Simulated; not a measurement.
# Fe: which moments are parallel?

Fe in the cubic space group Im3̄m. Collinear spins, PBEsol. Arrows show the moments; their direction in space is only a way to draw them. Thin lines mark a cell that repeats in the calculation.

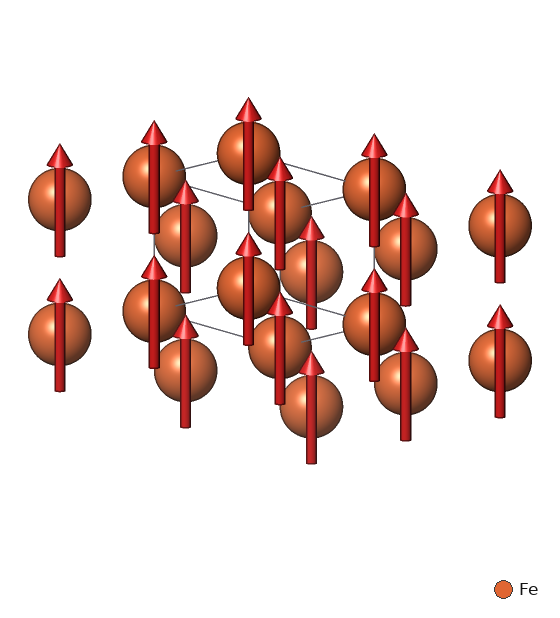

The Fe atoms carry 2.32 μB each, as the program attributes them to the atoms. The cell that ran holds one such atom, so the moments of all Fe atoms are parallel by construction. Whether this order is the lowest in energy takes runs of other orders to tell.

Run time: 2.3 s on 4 threads of Arm Neoverse V2, shared host (SCF, PBEsol, spin-polarised, Fe, 1 atom, k-mesh 22×22×22, cutoff 420 eV).
